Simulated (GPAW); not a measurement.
# Core-hole calculation of the Li K edge in Li (Lithium, Im-3m), part 2 of 3

Aim: the near-edge shape at the Li K edge of Li (Lithium, Im-3m), and what the core hole does to it.

GPAW 26.7.0; X-ray absorption from dipole matrix elements to empty bands, plane-wave PAW LDA.

So far. Step 2 (Ground state of the crystal): The mesh shows no gap, so the system is treated as a metal and the core electron is put at the Fermi level (neutral cell). Step 3 (Spectrum without a core hole, Li atom 1): Main maxima below 24 eV (height): 0.7 eV (0.76), 4.2 eV (0.73), 11.3 eV (1.98) and 17.1 eV (0.98). A K edge sees empty p states on the absorber.

## (5) Spectrum with XCH, Li atom 1

The holes are 7.6 Å apart. In GPAW the data set carries the hole's charge, so charge=0 means a charged cell and charge=-1 a neutral one. The excited electron is kept in the cell, where it fills the lowest empty states and screens the hole. After the field has converged, empty bands are computed with the density fixed and the dipole matrix elements are summed.

xas.py reads:

```python
import numpy as np
from ase import Atoms
from ase.parallel import parprint, paropen
from gpaw import GPAW, PW, FermiDirac, Mixer, MixerDif, setup_paths
from gpaw.test import gen
setup_paths.insert(0, '.')
gen('Li', name='fch1s', xcname='LDA', corehole=(1, 0, 1), write_xml=True)
from gpaw.mpi import world
world.barrier()

atoms = Atoms('Li15',
    cell=[[-5.26395, 5.26395, -1.75465],
     [-5.26395, 1.75465, 5.26395],
     [5.26395, 1.75465, 5.26395]],
    scaled_positions=[[0, 0, 0],
     [0.2, 0.26666667, 0.13333333],
     [0.6, 0.13333333, 0.06666667],
     [0.4, 0.53333333, 0.26666667],
     [0.8, 0.4, 0.2],
     [0.8, 0.06666667, 0.53333333],
     [0, 0.66666667, 0.33333333],
     [0.6, 0.8, 0.4],
     [0.4, 0.2, 0.6],
     [0.2, 0.93333333, 0.46666667],
     [0, 0.33333333, 0.66666667],
     [0.6, 0.46666667, 0.73333333],
     [0.2, 0.6, 0.8],
     [0.8, 0.73333333, 0.86666667],
     [0.4, 0.86666667, 0.93333333]],
    pbc=True)
atoms.calc = calc = GPAW(legacy_gpaw=True, mode=PW(500), xc='LDA', setups={0: 'fch1s'},
    kpts={'size': (5, 5, 5), 'gamma': True}, occupations=FermiDirac(0.1),
    charge=-1, mixer=Mixer(0.1, 5, 50), maxiter=150,
    convergence={'density': 0.0001}, txt='scf.txt')
energy = atoms.get_potential_energy() + calc.get_reference_energy()
ef = calc.get_fermi_level()
out = dict(energy=energy, fermi=ef, forces=atoms.get_forces().tolist())
parprint(f'all-electron energy {energy:.4f} eV, Fermi level {ef:.4f} eV')
ev = np.array([[calc.get_eigenvalues(k, s) for k in range(len(calc.get_ibz_k_points()))] for s in range(calc.get_number_of_spins())])
out['homo'], out['lumo'], out['counts'] = ev[ev < ef].max(), ev[ev > ef].min(), sorted(set((ev < ef).sum((0, 2)).tolist()))
out['filled'] = (ev[:, 0] < ef).sum(1).tolist()

from ase.units import Ha
from gpaw.xas import dipole_matrix_elements
nb = int(calc.get_number_of_electrons() / 2) + 195
top, nb = nb, nb + 8 + nb // 12
nscf = calc.fixed_density(kpts={'size': (6, 6, 6), 'gamma': True}, nbands=nb,
    convergence={'bands': top, 'eigenstates': 1e-5}, maxiter=60, txt='nscf.txt')
cell = atoms.cell.array
ops = [cell.T @ U.T @ np.linalg.inv(cell.T) for U in nscf.wfs.kd.symmetry.op_scc]
E = np.arange(-6, 34, 0.1)
fwhm = np.interp(E, [4, 25], [0.9, 3.5])
Y, X, zero, highest = 0, 0, 1e9, 1e9
for spin in range(nscf.get_number_of_spins()):
    wfs = nscf.wfs
    A = dipole_matrix_elements(wfs.setups[0])
    eps = np.zeros((wfs.kd.nibzkpts, nb))
    d = np.zeros((3, A.shape[1], wfs.kd.nibzkpts, nb), complex)
    for kpt in wfs.kpt_u:
        if kpt.s == spin and 0 in kpt.P_ani:
            eps[kpt.k] = kpt.eps_n * Ha
            d[:, :, kpt.k] = (kpt.weight * wfs.nspins / 2) ** 0.5 * np.inner(A, kpt.P_ani[0])
    world.sum(eps)
    world.sum(d)
    T = np.einsum('amkn,bmkn->abkn', d, d.conj()).real
    T = sum(np.einsum('ai,ijkn,bj->abkn', R, T, R) for R in ops) / len(ops)
    empty = eps > ef
    zero, highest = min(zero, eps[empty].min()), min(highest, eps[:, top - 1].min())
    lines = [(eps, T, empty)] if spin == 0 else lines + [(eps, T, empty)]
for eps, T, empty in lines:
    f = np.einsum('aakn->akn', T).reshape(3, -1)
    x = eps.ravel() - zero
    w = np.interp(x, E, fwhm) / 2.35482
    g = np.exp(-0.5 * ((E[:, None] - x) / w) ** 2) / (w * (2 * np.pi) ** 0.5)
    Y = Y + (f * empty.ravel()) @ g.T
    X = X + (f * ~empty.ravel()) @ g.T
out.update(E=E.round(2).tolist(), xas=Y.tolist(), xes=X.tolist(), zero=zero, valid=highest - zero, nk=len(eps), nb=nb)
for i in range(0, len(E), 10):
    parprint(f'{E[i]:7.2f}', *(f'{v:10.3e}' for v in Y[:, i]))
import json
with paropen('out.json', 'w') as f:
    json.dump(out, f)
```

The run is started by

```
$ OMP_NUM_THREADS=1 mpirun -n 4 gpaw python xas.py
```

Numbers of over 12 decimals in the logs are rounded to 6 here.

Log:

```text
Input parameters:
  charge: -1
  convergence: {density: 0.0001}
  kpts: {gamma: True,
         size: (5, 5, 5)}
  maxiter: 150
  mixer: {backend: pulay,
          beta: 0.1,
          method: separate,
          nmaxold: 5,
          weight: 50}
  mode: {ecut: 500.0,
         name: pw}
  occupations: {fixmagmom: False,
                name: fermi-dirac,
                width: 0.1}
  setups: {0: fch1s}

Initialize ...

[... PAW data sets ...]

Reference energy: -2926.743338  # eV

Spin-paired calculation

[... convergence settings ...]
Symmetries present (total): 8
  [... symmetry matrices ...]

125 k-points: 5 x 5 x 5 Monkhorst-Pack grid
21 k-points in the irreducible part of the Brillouin zone
       k-points in crystal coordinates                weights
   0:     0.00000000    0.00000000    0.00000000          1/125
   1:     0.20000000    0.00000000    0.00000000          4/125
   2:     0.20000000    0.20000000   -0.20000000          2/125
   3:     0.20000000    0.20000000    0.00000000          8/125
   4:     0.20000000    0.20000000    0.20000000          4/125
   5:     0.40000000   -0.20000000   -0.20000000          4/125
   6:     0.40000000   -0.20000000    0.20000000          8/125
   7:     0.40000000   -0.20000000    0.40000000          8/125
   8:     0.40000000    0.00000000   -0.20000000          8/125
   9:     0.40000000    0.00000000    0.00000000          4/125
          ...
  20:     0.40000000    0.40000000    0.40000000          4/125

Wave functions: Plane wave expansion
  Cutoff energy: 500.000 eV
  Number of coefficients (min, max): 8195, 8252
  Pulay-stress correction: 0.000000 eV/Ang^3 (de/decut=0.000000)
  Using FFTW library
  Wavefunction extrapolation:
    Improved wavefunction reuse through dual PAW basis

Occupation numbers: Fermi-Dirac:
  width: 0.1000  # eV

Eigensolver
   Davidson(niter=2)

Densities:
  Coarse grid: 40*40*40 grid
  Fine grid: 80*80*80 grid
  Total Charge: 0.000000

Density mixing:
  Method: separate
  Backend: pulay
  Linear mixing parameter: 0.1
  old densities: 5
  Width of damping distribution: 1.1
  Damping of long wavelength oscillations: 50

[... Hamiltonian set-up ...]
Number of atoms: 15
Number of atomic orbitals: 60
Number of bands in calculation: 14
Number of valence electrons: 16
Bands to converge: occupied

... initialized

Initializing position-dependent things.

Density initialized from atomic densities
Creating initial wave functions:
  14 bands from LCAO basis set

                   Li
                Li

              Li      Li
           Li      Li

                 Li      Li
              Li      Li
           Li      Li

                 Li
              Li

                    Li

Atomic positions and initial magnetic moments

Positions:
   0 Li     0.000000    0.000000    0.000000    ( 0.0000,  0.0000,  0.0000)
   1 Li    -1.754650    1.754650    1.754650    ( 0.0000,  0.0000,  0.0000)
   2 Li    -3.509300    3.509300    0.000000    ( 0.0000,  0.0000,  0.0000)
   3 Li    -3.509300    3.509300    3.509300    ( 0.0000,  0.0000,  0.0000)
   4 Li    -5.263950    5.263950    1.754650    ( 0.0000,  0.0000,  0.0000)
   5 Li    -1.754650    5.263950    1.754650    ( 0.0000,  0.0000,  0.0000)
   6 Li    -1.754650    1.754650    5.263950    ( 0.0000,  0.0000,  0.0000)
[...]
12 Li     0.000000    3.509300    7.018600    ( 0.0000,  0.0000,  0.0000)
  13 Li    -3.509300    7.018600    7.018600    ( 0.0000,  0.0000,  0.0000)
  14 Li    -1.754650    5.263950    8.773250    ( 0.0000,  0.0000,  0.0000)

Unit cell:
           periodic     x           y           z      points  spacing
  1. axis:    yes   -5.263950    5.263950   -1.754650    40     0.1387
  2. axis:    yes   -5.263950    1.754650    5.263950    40     0.1573
  3. axis:    yes    5.263950    1.754650    5.263950    40     0.1573

  Lengths:   7.648342   7.648342   7.648342
  Angles:   86.983039 118.273714  61.726286

Effective grid spacing dv^(1/3) = 0.1717

iter:   1   -46.202258
iter:   2   -41.890619   -0.85  -0.36
iter:   3   -40.502018   -0.90  -0.59
iter:   4   -40.495197   -2.89  -1.18
iter:   5   -40.587312   -2.09  -1.24
iter:   6   -40.509459   -2.66  -1.24
iter:   7   -40.516451   -3.59  -1.72
iter:   8   -40.505079   -3.30  -1.71
iter:   9   -40.504863   -4.16  -2.57
iter:  10   -40.504904c  -5.43  -2.82
iter:  11   -40.504868c  -5.73  -3.31
iter:  12   -40.504877c  -6.95  -3.45
iter:  13   -40.504886c  -6.98  -3.59
iter:  14   -40.504875c  -6.76  -3.69
iter:  15   -40.504878c  -7.81c -3.88
iter:  16   -40.504881c  -7.62c -4.01c

Converged after 16 iterations.

Dipole moment: (-0.000000, 0.000000, -0.000000) |e|*Ang

Energy contributions relative to reference atoms: (reference = -2926.743338)

Kinetic:        +26.885882
Potential:      -28.556121
External:        +0.000000
XC:             -38.604353
Entropy (-ST):   -0.262744
Local:           -0.098918
SIC:             +0.000000
--------------------------
Free energy:    -40.636253
Extrapolated:   -40.504881

Showing only first 2 kpts
 Kpt  Band  Eigenvalues  Occupancy
  0     6     -0.48923    1.99413
  0     7     -0.48450    1.99384
  0     8     -0.48450    1.99384
  0     9      0.16089    0.67534

  1     6     -0.17648    1.87405
  1     7      0.07471    1.09377
  1     8      0.14968    0.72633
[...]
Fermi level: 0.09352

No gap
No difference between direct/indirect transitions

Forces in eV/Ang:
  0 Li    0.00000   -0.00000    0.00000
  1 Li    0.15652   -0.14532   -0.17270
  2 Li   -0.15652    0.17270   -0.14532
  3 Li   -0.15652   -0.17270    0.14532
  4 Li    0.00000    0.02591   -0.18432
  5 Li    0.15652    0.14532    0.17270
  6 Li   -0.15267    0.00000    0.00000
[...]
12 Li    0.00000   -0.02591    0.18432
 13 Li   -0.15652    0.14532    0.17270
 14 Li    0.15652   -0.17270    0.14532
Scalar-relativistic atomic LDA calculation for Li (Lithium, Z=3)
Core hole in 1s state (1s occupation: 1.0)
300 radial gridpoints.
|------------------------------------------------|
|------------------------------------------------|
[... the atom generator's iteration count ...]

Energy contributions:
-------------------------
Kinetic:       +4.802428
XC:            -0.868730
Potential:     -8.792701
-------------------------
Total:         -4.859003

state      eigenvalue         ekin         rmax
-----------------------------------------------
1s^1.0 :    -3.111117     4.172383        0.342
2s^1.0 :    -0.451969     0.630045        2.146
2p^0.0 :    -0.373048     0.566752        1.896
-----------------------------------------------
(units: Bohr and Hartree)

Generating PAW setup
Kinetic energy of the core from tauc = 4.172937
Cutoffs:
rc(s)=2.000
rc(p)=2.000
rc(d)=2.000
rc(vbar)=1.800
rc(comp)=2.000
rc(nct)=2.000

Kinetic energy of the core states: 4.172383
Charge: 1.0
Core electrons: 1.0
Valence electrons: 1.0
Pseudo-core charge: 0.040575
Shape function alpha=2.500
Pseudo-electron charge 1.068451
state    eigenvalue         norm
--------------------------------
2s(1) :    -0.451969     1.027876
*s    :     0.548031
2p(0) :    -0.373048     0.945113
*p    :     0.626952
*d    :     0.000000
--------------------------------

Diagonalizing with gridspacing h=0.050

state   all-electron     PAW
-------------------------------
2s:      -0.451969    -0.451984
2p:      -0.373048    -0.373160
*d:                   -0.093511
*f:                   -0.020693
-------------------------------
all-electron energy -2967.2482 eV, Fermi level 0.0935 eV
[...]
31.00  1.277e-03  1.264e-03  1.264e-03
  32.00  1.206e-03  1.210e-03  1.210e-03
  33.00  1.133e-03  1.142e-03  1.142e-03
```

The job ended after 6.4 min (4 MPI ranks of Arm Neoverse V2, shared host; peak memory 0.74 GiB; 26 min of CPU time).

The Li K spectrum, Li atom 1, excited-electron core hole (neutral cell) (energy from the lowest empty level; intensity scaled to a mean of 1 over the first 20 eV):

```tsv
E (eV)	intensity
-2.0	0.00
-0.5	0.20
1.0	0.87
2.5	0.83
4.0	1.35
5.5	1.56
7.0	1.39
8.5	1.67
10.0	1.20
11.5	0.84
13.0	0.48
14.5	0.49
16.0	0.78
17.5	0.76
19.0	0.69
20.5	0.69
22.0	0.66
23.5	0.59
25.0	0.56
26.5	0.58
28.0	0.56
29.5	0.50
31.0	0.45
```

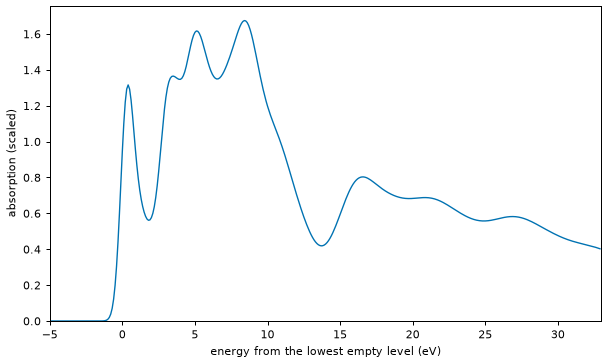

The Li K edge, Li atom 1, excited-electron core hole (neutral cell): main maxima at 0.4, 5.1 and 8.4 eV.

Main maxima below 24 eV (height): 0.4 eV (1.32), 5.1 eV (1.62), 8.4 eV (1.67) and 16.6 eV (0.80). 

The total-energy difference is 57.22 eV. One term is added: -3.34 eV, since the hole is spin-paired here and a spin-polarised one costs that much less in the free atom (computed apart). The photon energy is then 53.88 eV. The tabulated edge of the element is 54.7 eV. The functional leaves an error in such absolute values: in the free atom LDA prices this hole 1.0 eV below PBE (computed apart), and PBE is itself good to a few eV.

## (6) Reference energy of the cell

The cell and mesh change for the next run, so it gets a reference energy of its own.

scf.py reads:

```python
import numpy as np
from ase import Atoms
from ase.parallel import parprint, paropen
from gpaw import GPAW, PW, FermiDirac, Mixer, MixerDif, setup_paths
from gpaw.test import gen
setup_paths.insert(0, '.')
gen('Li', name='nch1s', xcname='LDA', corehole=(1, 0, 0), write_xml=True)
from gpaw.mpi import world
world.barrier()

atoms = Atoms('Li',
    cell=[[-1.75465, 1.75465, 1.75465],
     [1.75465, -1.75465, 1.75465],
     [1.75465, 1.75465, -1.75465]],
    scaled_positions=[[0, 0, 0]],
    pbc=True)
atoms.calc = calc = GPAW(legacy_gpaw=True, mode=PW(500), xc='LDA', setups={0: 'nch1s'},
    kpts={'size': (10, 10, 10), 'gamma': True}, occupations=FermiDirac(0.1),
    charge=0, mixer=Mixer(0.1, 5, 50), maxiter=150,
    convergence={'density': 0.0001}, txt='scf.txt')
energy = atoms.get_potential_energy() + calc.get_reference_energy()
ef = calc.get_fermi_level()
out = dict(energy=energy, fermi=ef, forces=atoms.get_forces().tolist())
parprint(f'all-electron energy {energy:.4f} eV, Fermi level {ef:.4f} eV')
ev = np.array([[calc.get_eigenvalues(k, s) for k in range(len(calc.get_ibz_k_points()))] for s in range(calc.get_number_of_spins())])
out['homo'], out['lumo'], out['counts'] = ev[ev < ef].max(), ev[ev > ef].min(), sorted(set((ev < ef).sum((0, 2)).tolist()))
out['filled'] = (ev[:, 0] < ef).sum(1).tolist()
import json
with paropen('out.json', 'w') as f:
    json.dump(out, f)
```

The run is started by

```
$ OMP_NUM_THREADS=1 mpirun -n 4 gpaw python scf.py
```

Log:

```text
Input parameters:
  convergence: {density: 0.0001}
  kpts: {gamma: True,
         size: (10, 10, 10)}
  maxiter: 150
  mixer: {backend: pulay,
          beta: 0.1,
          method: separate,
          nmaxold: 5,
          weight: 50}
  mode: {ecut: 500.0,
         name: pw}
  occupations: {fixmagmom: False,
                name: fermi-dirac,
                width: 0.1}
  setups: {0: nch1s}

Initialize ...

[...]
--------------------------------
2s(1) :    -0.105610     0.995217
*s    :     0.894390
2p(0) :    -0.041382     0.995581
*p    :     0.958618
*d    :     0.000000
--------------------------------

Diagonalizing with gridspacing h=0.050

state   all-electron     PAW
-------------------------------
2s:      -0.105610    -0.105589
2p:      -0.041382    -0.041286
*d:                    0.026692
*f:                    0.061621
-------------------------------
all-electron energy -201.6269 eV, Fermi level 0.0859 eV
[key lines of the parts left out:]
Converged after 7 iterations.
Dipole moment: (0.000000, -0.000000, 0.000000) |e|*Ang
Free energy:     -2.028405
Fermi level: 0.08593
```

Elapsed: 2.3 s, on 4 MPI ranks; peak memory 0.15 GiB.

## (7) Spectrum with XCH, Li atom 1

A smaller cell brings the holes closer; here they are 3.0 Å apart.

Changed against the first core-hole run: supercell atoms from 15 to 1; the field's mesh follows (5×5×5 to 10×10×10).

xas.py: that of step 5 with these lines changed.

```diff
@@ -10,24 +10,10 @@
 
-atoms = Atoms('Li15',
-    cell=[[-5.26395, 5.26395, -1.75465],
-     [-5.26395, 1.75465, 5.26395],
-     [5.26395, 1.75465, 5.26395]],
-    scaled_positions=[[0, 0, 0],
-     [0.2, 0.26666667, 0.13333333],
-     [0.6, 0.13333333, 0.06666667],
-     [0.4, 0.53333333, 0.26666667],
-     [0.8, 0.4, 0.2],
-     [0.8, 0.06666667, 0.53333333],
-     [0, 0.66666667, 0.33333333],
-     [0.6, 0.8, 0.4],
-     [0.4, 0.2, 0.6],
-     [0.2, 0.93333333, 0.46666667],
-     [0, 0.33333333, 0.66666667],
-     [0.6, 0.46666667, 0.73333333],
-     [0.2, 0.6, 0.8],
-     [0.8, 0.73333333, 0.86666667],
-     [0.4, 0.86666667, 0.93333333]],
+atoms = Atoms('Li',
+    cell=[[-1.75465, 1.75465, 1.75465],
+     [1.75465, -1.75465, 1.75465],
+     [1.75465, 1.75465, -1.75465]],
+    scaled_positions=[[0, 0, 0]],
     pbc=True)
 atoms.calc = calc = GPAW(legacy_gpaw=True, mode=PW(500), xc='LDA', setups={0: 'fch1s'},
-    kpts={'size': (5, 5, 5), 'gamma': True}, occupations=FermiDirac(0.1),
+    kpts={'size': (10, 10, 10), 'gamma': True}, occupations=FermiDirac(0.1),
     charge=-1, mixer=Mixer(0.1, 5, 50), maxiter=150,
@@ -44,6 +30,7 @@
 from gpaw.xas import dipole_matrix_elements
-nb = int(calc.get_number_of_electrons() / 2) + 195
-top, nb = nb, nb + 8 + nb // 12
-nscf = calc.fixed_density(kpts={'size': (6, 6, 6), 'gamma': True}, nbands=nb,
-    convergence={'bands': top, 'eigenstates': 1e-5}, maxiter=60, txt='nscf.txt')
+nb = int(calc.get_number_of_electrons() / 2) + 16
+top = nb
+nscf = calc.fixed_density(kpts={'size': (12, 12, 12), 'gamma': True},
+    convergence={'eigenstates': 1.0}, txt='nscf.txt')
+nscf.diagonalize_full_hamiltonian(nbands=nb)
 cell = atoms.cell.array
```

The run is started by

```
$ OMP_NUM_THREADS=1 mpirun -n 4 gpaw python xas.py
```

Log:

```text
Input parameters:
  charge: -1
  convergence: {density: 0.0001}
  kpts: {gamma: True,
         size: (10, 10, 10)}
  maxiter: 150
  mixer: {backend: pulay,
          beta: 0.1,
          method: separate,
          nmaxold: 5,
          weight: 50}
  mode: {ecut: 500.0,
         name: pw}
  occupations: {fixmagmom: False,
                name: fermi-dirac,
                width: 0.1}
  setups: {0: fch1s}

[...]
*p    :     0.626952
*d    :     0.000000
--------------------------------

Diagonalizing with gridspacing h=0.050

state   all-electron     PAW
-------------------------------
2s:      -0.451969    -0.451984
2p:      -0.373048    -0.373160
*d:                   -0.093511
*f:                   -0.020693
-------------------------------
all-electron energy -144.3653 eV, Fermi level 1.5123 eV
[...]
32.00  1.024e-03  1.024e-03  1.024e-03
  33.00  9.470e-04  9.470e-04  9.470e-04
[key lines of the parts left out:]
Converged after 9 iterations.
Dipole moment: (0.000000, 0.000000, -0.000000) |e|*Ang
Free energy:    -12.152296
Fermi level: 1.51230
```

Run time: 8.9 s. Hardware: 4 MPI ranks; peak memory 0.19 GiB; 35 s of CPU time.

These settings depart from the first run's and aren't meant as converged.

The scaled spectrum changes by 60 % r.m.s. Another feature, at 6.8 eV (3.16), becomes the highest below 16 eV; the one at 8.4 eV is gone.

```tsv
E (eV)	first run	this run
-2.0	0.00	0.00
-0.5	0.20	0.07
1.0	0.87	0.79
2.5	0.83	1.20
4.0	1.35	1.67
5.5	1.56	1.92
7.0	1.39	3.05
8.5	1.67	0.23
10.0	1.20	0.15
11.5	0.84	0.32
13.0	0.48	0.78
14.5	0.49	0.84
16.0	0.78	0.66
17.5	0.76	0.76
19.0	0.69	0.88
20.5	0.69	0.68
22.0	0.66	0.60
23.5	0.59	0.63
25.0	0.56	0.54
26.5	0.58	0.46
28.0	0.56	0.42
29.5	0.50	0.40
```

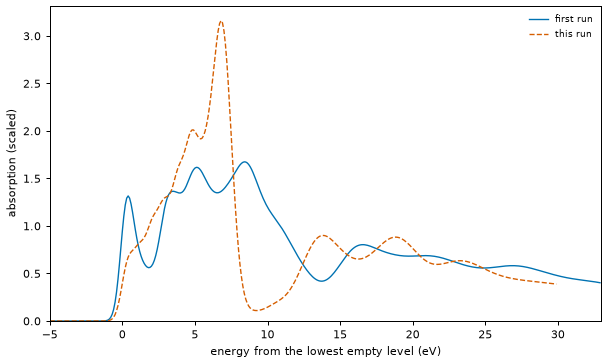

This run beside the first core-hole run.

[end of part 2 of 3]

[Banner, clock and machine lines of the logs are left out without a mark of their own.]

[Logs are printed without paths, hosts, clocks, repeated set-up lines and the standing remarks that a program may print on its own settings, such as how far it seeks lower states.]

[Hosts, paths, dates, database ids (printed as entryN), source tags and the programs' standing remarks are cut or masked in the printed files.]

[Lists of maxima count a maximum above −3 eV only where it reaches 4 % of the highest in the window and stands out from its surroundings by 2 % of it (1.5 % where it reaches 55 %); shoulders and weaker maxima are passed over, and of the rest the first, up to two pre-edge ones and the few strongest are named.]
